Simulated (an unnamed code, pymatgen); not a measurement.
# Lattice constants of LaPd₃: measured and computed

LaPd₃ in the cubic space group Pm3̄m, with a = 4.228 Å, as measured (Journal of Applied Physics 53, 2122 (1982)). The cell and the atoms were relaxed at zero pressure with six functionals in the unnamed code.

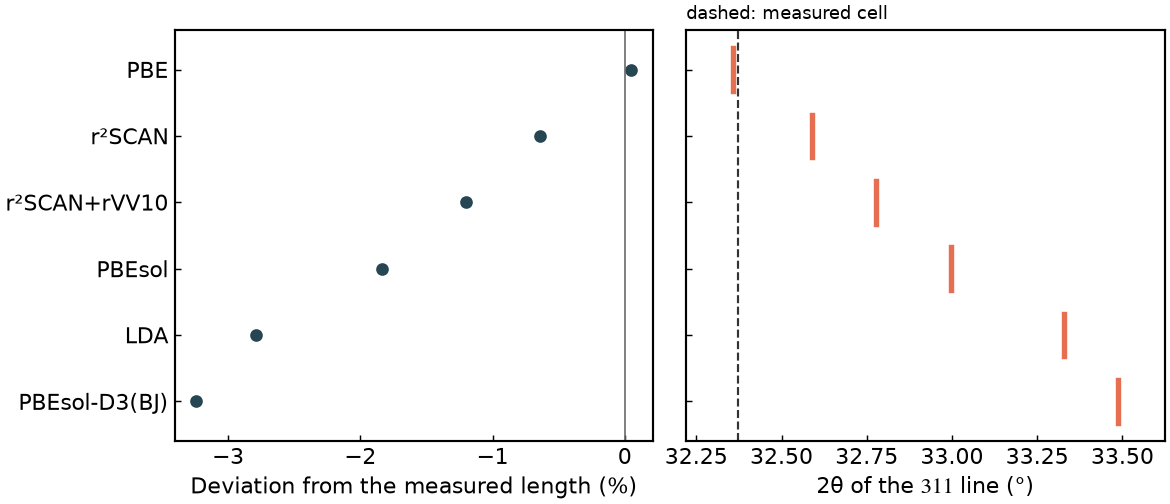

The volume deviates by −9.4 % with PBEsol-D3(BJ), the smallest cell, to +0.1 % with PBE, the largest. LDA, PBEsol and PBE follow in their usual order: LDA binds most strongly, PBE least. The dispersion correction in PBEsol-D3(BJ) makes the cell's volume 4.2 % smaller than with PBEsol alone. In a powder pattern that matters: with Mo Kα radiation (0.7107 Å) the (311) line stands at 32.37° for the measured cell and between 32.36° and 33.49° for the computed ones, a smaller cell giving the larger angle. The computed cells leave out thermal expansion and zero-point motion, which usually make a real cell slightly larger; the temperature of the measurement isn't recorded.

```
   functional  a (Å)  volume (%)
     measured  4.228            
PBEsol-D3(BJ)  4.091        −9.4
          LDA  4.110        −8.1
       PBEsol  4.150        −5.4
 r²SCAN+rVV10  4.177        −3.6
       r²SCAN  4.201        −1.9
          PBE  4.230        +0.1
```

Run times and hardware (LaPd3), all on 4 threads of Arm Neoverse V1, shared host:

| program | run | level | atoms | k-mesh | cutoff | wall time |
| --- | --- | --- | --- | --- | --- | --- |
| pymatgen | X-ray powder pattern | – | – | – | – | 1.9 s |
| unnamed code | cell relaxation | PBEsol | 4 | 8×8×8 | 420 eV | 9.8 s |
| unnamed code | cell relaxation | PBE | 4 | 8×8×8 | 420 eV | 5.5 s |
| unnamed code | cell relaxation | LDA | 4 | 8×8×8 | 420 eV | 8.1 s |
| unnamed code | cell relaxation | r2SCAN | 4 | 8×8×8 | 500 eV | 17 s |
| unnamed code | cell relaxation | r2SCAN+rVV10 | 4 | 8×8×8 | 500 eV | 33 s |
| unnamed code | cell relaxation | PBEsol-D3(BJ) | 4 | 8×8×8 | 420 eV | 11 s |
